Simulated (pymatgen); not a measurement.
# X-ray and neutron powder patterns of Cd₂SeS

Cd₂SeS, trigonal, space group P3m1 (No. 156), a = 4.298 Å and c = 7.008 Å (computed by DFT). The two patterns below are simulations from the same structure, for Cu Kα₁ radiation (1.5406 Å) and neutrons of 1.494 Å (without magnetic scattering). The axis Q = 4π sin θ/λ doesn’t depend on the wavelength, so lines of the same planes stand at the same place.

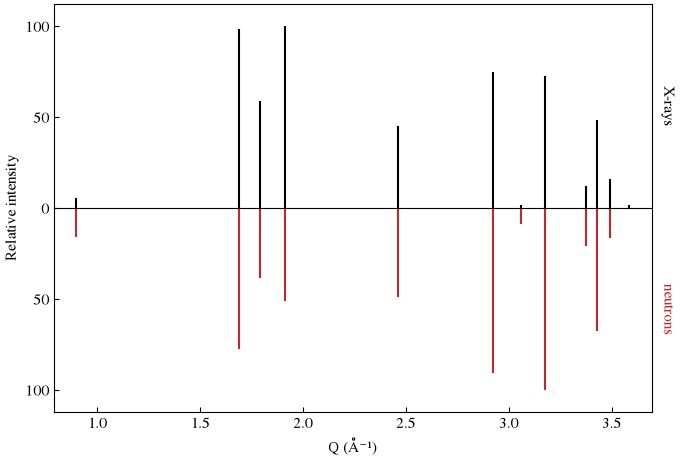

In the range that both cover, (011) (d = 3.287 Å) is the strongest line with X-rays and (103) (d = 1.978 Å) with neutrons. (103) goes from 73 % with X-rays to 100 % with neutrons. (011) goes from 100 % with X-rays to 51 % with neutrons. X-rays scatter from electrons, so Cd with 48 of them outweighs S with 16, and the atoms' scattering falls off towards high Q. Neutrons scatter from nuclei, without such a fall-off, and with scattering lengths that have nothing to do with the number of electrons: 4.9 fm for Cd, 8.0 fm for Se and 2.8 fm for S. The X-ray pattern was computed with B factors of 0.9 to 1.5 Å², the neutron pattern with the atoms at rest. Both patterns are scaled to their strongest line in the range shown; lines under about 2 % are missing. Whether Cd₂SeS takes this structure at room conditions isn't tested here.

Wall times of the underlying runs (pymatgen, Cd2SeS), all on 1 thread of Intel Xeon Platinum 8259CL at 2.50GHz (Skylake/Cascade Lake), shared host:

| run | wall time |
| --- | --- |
| X-ray powder pattern | 1.7 s |
| neutron powder pattern | 1.9 s |
